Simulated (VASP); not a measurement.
Single-point calculation, with input and output: TbP (part 1 of 2)

- system: TbP (Fm-3m, 2 atoms in the cell)
- method: Kohn-Sham DFT of a periodic cell, PBE, VASP PAW PBE potentials, recommended, spin-polarised (VASP 6.6.1)

The structure derives from an entry of the Crystallography Open Database. It belongs to a series of runs on one base structure; here: grid = ENCUT=200 k=6x6x6 ISMEAR=1 SIGMA=0.2 PREC=Accurate EDIFF=1e-06 LREAL=False ADDGRID=False LASPH=True.

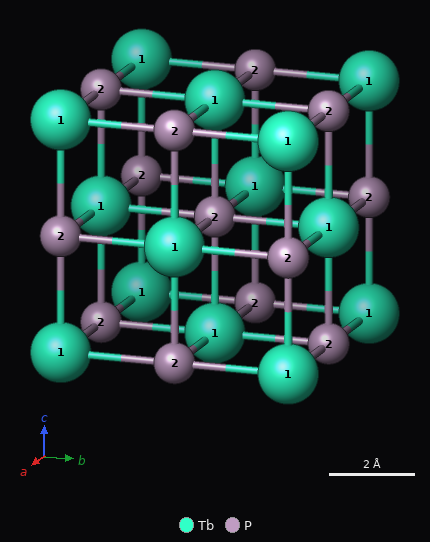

Fig. 1: The structure as given in the input (ball-and-stick view of the cell 4 times as large as that of the calculation, set on its symmetry axes, seen slightly off an axis; atoms are numbered from 1 in the order of the input).

INCAR:
```
  PREC = Accurate
  ENCUT = 200
  EDIFF = 1E-6
  ISMEAR = 1
  SIGMA = 0.2
  LREAL = F
  LASPH = T
  NELM = 100
  ALGO = Normal
  ISIF = 2
  LWAVE = F
  LCHARG = F
  ISPIN = 2
  MAGMOM = 6 0
  LORBIT = 11
  LMAXMIX = 6
  GGA = PE
  NBANDS = 23
  ADDGRID = F
```

KPOINTS:
```
Automatic mesh
0
Gamma
  6 6 6
```

POSCAR:
```
TbP
1.0
    0.0000000000      2.8440000000      2.8440000000
    2.8440000000      0.0000000000      2.8440000000
    2.8440000000      2.8440000000      0.0000000000
Tb P
1 1
Direct
    0.0000000000      0.0000000000      0.0000000000
    0.5000000000      0.5000000000      0.5000000000
```

Hardware: 1 thread of Intel Xeon (Sapphire Rapids), 64 GiB of memory available, shared host.

Launch command:
```bash
cat potpaw_PBE.64/Tb/POTCAR potpaw_PBE.64/P/POTCAR > POTCAR
mpirun -np 1 vasp_std > vasp.out
```

OSZICAR:
```
N       E                     dE             d eps       ncg     rms          rms(c)
DAV:   1     0.810302977892E+02    0.81030E+02   -0.54100E+03  1647   0.658E+02
DAV:   2    -0.110670848507E+02   -0.92097E+02   -0.83991E+02  1706   0.151E+02
DAV:   3    -0.175057248959E+02   -0.64386E+01   -0.64038E+01  1759   0.412E+01
DAV:   4    -0.176119999046E+02   -0.10628E+00   -0.10624E+00  1996   0.524E+00
DAV:   5    -0.176128668450E+02   -0.86694E-03   -0.86688E-03  1746   0.444E-01    0.120E+02
DAV:   6    -0.449460200655E+02   -0.27333E+02   -0.48708E+01  1989   0.580E+01    0.195E+02
DAV:   7    -0.215313238426E+02    0.23415E+02   -0.34498E+02  1856   0.346E+01    0.492E+01
DAV:   8    -0.177169982126E+02    0.38143E+01   -0.22916E+01  1690   0.323E+01    0.401E+01
DAV:   9    -0.172286723105E+02    0.48833E+00   -0.17081E+00  1650   0.816E+00    0.669E+00
DAV:  10    -0.172965013315E+02   -0.67829E-01   -0.13516E-01  1930   0.239E+00    0.323E+00
DAV:  11    -0.173070803041E+02   -0.10579E-01   -0.40367E-02  1662   0.843E-01    0.313E+00
DAV:  12    -0.173045450836E+02    0.25352E-02   -0.39195E-03  1600   0.309E-01    0.419E+00
DAV:  13    -0.172977800897E+02    0.67650E-02   -0.57979E-03  2090   0.487E-01    0.455E+00
DAV:  14    -0.173143839576E+02   -0.16604E-01   -0.36691E-02  2085   0.602E-01    0.573E+00
DAV:  15    -0.173019519951E+02    0.12432E-01   -0.25667E-03  1567   0.192E-01    0.657E+00
DAV:  16    -0.173027842928E+02   -0.83230E-03   -0.18767E-03  2002   0.208E-01    0.689E+00
DAV:  17    -0.173105898089E+02   -0.78055E-02   -0.14042E-03  1817   0.262E-01    0.648E+00
DAV:  18    -0.173129891614E+02   -0.23994E-02   -0.19386E-04  1763   0.713E-02    0.626E+00
DAV:  19    -0.173054386051E+02    0.75506E-02   -0.88096E-05  1599   0.712E-02    0.652E+00
DAV:  20    -0.173168540275E+02   -0.11415E-01   -0.30654E-04  1642   0.143E-01    0.599E+00
DAV:  21    -0.173314905563E+02   -0.14637E-01   -0.41740E-04  1774   0.145E-01    0.527E+00
DAV:  22    -0.173688963302E+02   -0.37406E-01   -0.36930E-03  1602   0.506E-01    0.257E+00
DAV:  23    -0.173811011790E+02   -0.12205E-01   -0.17106E-03  1835   0.342E-01    0.820E-01
DAV:  24    -0.173813269402E+02   -0.22576E-03   -0.18224E-04  1628   0.746E-02    0.895E-01
DAV:  25    -0.173813087075E+02    0.18233E-04   -0.34713E-06  1715   0.989E-03    0.914E-01
DAV:  26    -0.173815360885E+02   -0.22738E-03   -0.11162E-05  1780   0.280E-02    0.890E-01
DAV:  27    -0.173828938184E+02   -0.13577E-02   -0.15092E-04  1551   0.112E-01    0.302E-01
DAV:  28    -0.173830258062E+02   -0.13199E-03   -0.27174E-05  1999   0.396E-02    0.168E-01
DAV:  29    -0.173830945618E+02   -0.68756E-04   -0.85633E-06  1771   0.224E-02    0.388E-02
DAV:  30    -0.173831000956E+02   -0.55338E-05   -0.13374E-06  1312   0.664E-03    0.926E-03
DAV:  31    -0.173830994892E+02    0.60634E-06   -0.12225E-07   820   0.228E-03
   1 F= -.17383099E+02 E0= -.17365128E+02  d E =-.539134E-01  mag=     6.0186
```

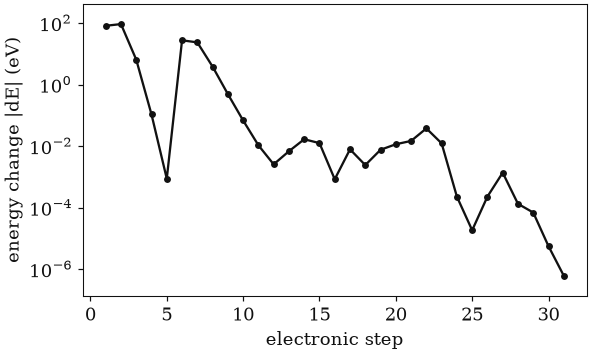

Fig. 2: Convergence of the self-consistent field: energy change |dE| against the electronic step. It takes 31 electronic steps. The density is held fixed in the first few steps, and dE rises again when its update begins.

Parts of OUTCAR:
```
PREC = Accurate
   ENCUT = 200
   EDIFF = 1E-6
   ISMEAR = 1
   LREAL = F
   LASPH = T
   NELM = 100
   ISIF = 2
   ISPIN = 2
   LORBIT = 11
   GGA = PE

 Found     16 irreducible k-points:

 Following reciprocal coordinates:
            Coordinates               Weight
  0.000000  0.000000  0.000000      1.000000
  0.166667  0.000000  0.000000      8.000000
  0.333333  0.000000  0.000000      8.000000
  0.500000  0.000000  0.000000      4.000000
  0.166667  0.166667  0.000000      6.000000
  0.333333  0.166667  0.000000     24.000000
   k-points           NKPTS =     16   k-points in BZ     NKDIM =     16   number of bands    NBANDS=     23
   number of dos      NEDOS =    301   number of ions     NIONS =      2
   total plane-waves  NPLWV =   8000
   dimension x,y,z NGX =    20 NGY =   20 NGZ =   20
   dimension x,y,z NGXF=    40 NGYF=   40 NGZF=   40
   ions per type =               1   1
   NGX,Y,Z   is equivalent  to a cutoff of   8.27,  8.27,  8.27 a.u.
   NGXF,Y,Z  is equivalent  to a cutoff of  16.53, 16.53, 16.53 a.u.
 SYSTEM =  unknown system
   PREC   = accura    normal or accurate (medium, high low for compatibility)
   ISTART =      0    job   : 0-new  1-cont  2-samecut
   ICHARG =      2    charge: 1-file 2-atom 10-const
   ISPIN  =      2    spin polarized calculation?
   LNONCOLLINEAR =      F non collinear calculations
   LSORBIT =      F    spin-orbit coupling
   LASPH  =      T    aspherical Exc in radial PAW
   ENCUT  =  200.0 eV  14.70 Ry    3.83 a.u.   4.64  4.64  4.64*2*pi/ulx,y,z
   NELM   =    100;   NELMIN=  2; NELMDL= -5     # of ELM steps
   EDIFF  = 0.1E-05   stopping-criterion for ELM
   LREAL  =      F    real-space projection
   EDIFFG = 0.1E-04   stopping-criterion for IOM
   NSW    =      0    number of steps for IOM
   IBRION =     -1    ionic relax: 0-MD 1-quasi-New 2-CG
   NFREE  =      0    steps in history (QN), initial steepest desc. (CG)
   ISIF   =      2    stress and relaxation
   ISYM   =      2    0-nonsym 1-usesym 2-fastsym
   POTIM  = 0.5000    time-step for ionic-motion
   TEBEG  =    0.0;   TEEND  =   0.0 temperature during run
   PSTRESS=    0.0 pullay stress
   NELECT =      24.0000    total number of electrons
   NUPDOWN=      -1.0000    fix difference up-down
   EMIN   =  10.00;   EMAX   =-10.00  energy-range for DOS
   EFERMI =   0.00;   METHOD = LEGACY
   ISMEAR =     1;   SIGMA  =   0.20  broadening in eV -4-tet -1-fermi 0-gaus
   EFERMI_NEDOS =   21; number of points for ismear=-14 and -15
   IALGO  =     38    algorithm
   IMIX   =      4    mixing-type and parameters
     AMIX     =   0.40;   BMIX     =  1.00
     AMIX_MAG =   1.60;   BMIX_MAG =  1.00
  volume/ion in A,a.u.               =      23.00       155.23
  Fermi-wavevector in a.u.,A,eV,Ry     =   1.317869  2.490412 23.630317  1.736779
  Thomas-Fermi vector in A             =   2.447880
   LORBIT       =     11    0 simple, 1 ext, 2 COOP (PROOUT), +10 PAW based schemes
   GGA     = PE    functional components
   LHFCALC =     F    Hartree Fock is set to
   AEXX    =    0.0000 exact exchange contribution
   IVDW    =     0    specifies the selected vdW correction
   LEPSILON=     F    determine dielectric tensor
   LRPA    =     F    only Hartree local field effects (RPA)
 spin polarized calculation
 Methfessel and Paxton  Order N= 1 SIGMA  =   0.20
  energy-cutoff  :      200.00
  volume of cell :       46.01
 maximum number of plane-waves:       307
 NGX is ok and might be reduce to    20
   NGX =  9   NGY =  9   NGZ =  9

 number of electron      24.0000010 magnetization       6.0186705

 Free energy of the ion-electron system (eV)
  ---------------------------------------------------
  ext. energy  EPLUGINS =         0.00000000
  ---------------------------------------------------
  free energy    TOTEN  =       -17.38309949 eV

  energy without entropy =      -17.32918606  energy(sigma->0) =      -17.36512835

 E-fermi :   4.0210     XC(G=0): -10.4595     alpha+bet :-11.4343

 val. band max:        4.0170900244   @ k =   0.3333   0.0000   0.0000
 cond. band min:       4.0215218834   @ k =  -0.3333   0.1667   0.0000
 fundamental gap:      0.0044318589
 Fermi energy:         4.0209730213

 spin component 1

 k-point     1 :       0.0000    0.0000    0.0000
  band No.  band energies     occupation
      1     -41.8718      1.00000
      2     -18.0866      1.00000
      3     -18.0866      1.00000
      4     -18.0865      1.00000
      5      -6.2909      1.00000
      6      -0.4333      1.00000
      7      -0.4333      1.00000
      8      -0.4333      1.00000
      9      -0.3765      1.00000
     10      -0.0210      1.00000
     11      -0.0210      1.00000
     12      -0.0209      1.00000
     13       4.7438     -0.00000
     14       4.7438     -0.00000
     15       4.7438     -0.00000
     16       5.6031     -0.00000
     17       5.6031     -0.00000
     18       5.6031     -0.00000
     19       6.4258     -0.00000
     20       6.4258     -0.00000
     21       8.4167      0.00000
     22      12.6104      0.00000
     23      18.5991      0.00000

 k-point     2 :       0.1667    0.0000    0.0000
  band No.  band energies     occupation
      1     -41.8687      1.00000
      2     -18.1654      1.00000
      3     -18.0861      1.00000
      4     -18.0860      1.00000
      5      -5.9382      1.00000
      6      -0.4380      1.00000
      7      -0.4223      1.00000
      8      -0.4222      1.00000
      9      -0.3518      1.00000
     10      -0.0337      1.00000
     11      -0.0337      1.00000
     12      -0.0290      1.00000
     13       2.9292      1.00000
     14       3.5336      1.00153
     15       3.5336      1.00153
     16       6.1758     -0.00000
     17       6.1759     -0.00000
     18       6.2146     -0.00000
     19       8.0732      0.00000
     20       8.0732      0.00000
     21       9.8580      0.00000
     22      13.6770      0.00000
     23      16.3309      0.00000

 k-point     3 :       0.3333    0.0000    0.0000
  band No.  band energies     occupation
      1     -41.8625      1.00000
      2     -18.2792      1.00000
      3     -18.1060      1.00000
      4     -18.1059      1.00000
      5      -5.1150      1.00000
      6      -0.4476      1.00000
      7      -0.3626      1.00000
      8      -0.3626      1.00000
      9      -0.3455      1.00000
     10      -0.0464      1.00000
     11      -0.0464      1.00000
     12      -0.0296      1.00000
     13       0.8829      1.00000
     14       2.4216      1.00000
     15       2.4216      1.00000
     16       6.9622     -0.00000
     17       7.4530     -0.00000
     18       7.4530     -0.00000
     19      10.6787      0.00000
     20      10.6787      0.00000
     21      10.7094      0.00000
     22      14.1188      0.00000
     23      14.1188      0.00000

 k-point     4 :       0.5000    0.0000    0.0000
  band No.  band energies     occupation
      1     -41.8593      1.00000
      2     -18.3322      1.00000
      3     -18.1112      1.00000
      4     -18.1111      1.00000
      5      -4.5787      1.00000
      6      -0.3437      1.00000
      7      -0.3290      1.00000
      8      -0.3290      1.00000
      9      -0.2692      1.00000
     10      -0.1897      1.00000
     11      -0.0610      1.00000
     12      -0.0609      1.00000
     13      -0.0253      1.00000
     14       2.0229      1.00000
     15       2.0229      1.00000
     16       8.3743      0.00000
     17       8.5336      0.00000
     18       8.5336      0.00000
     19       8.8339      0.00000
     20      11.8648      0.00000
     21      11.8648      0.00000
     22      13.0439      0.00000
     23      13.0439      0.00000
```

The PBE single point behind this (2 atoms in its input) took 25 s (wall time) on one MPI rank of Intel Xeon Platinum 8488C (Sapphire Rapids). The machine was shared with other jobs.
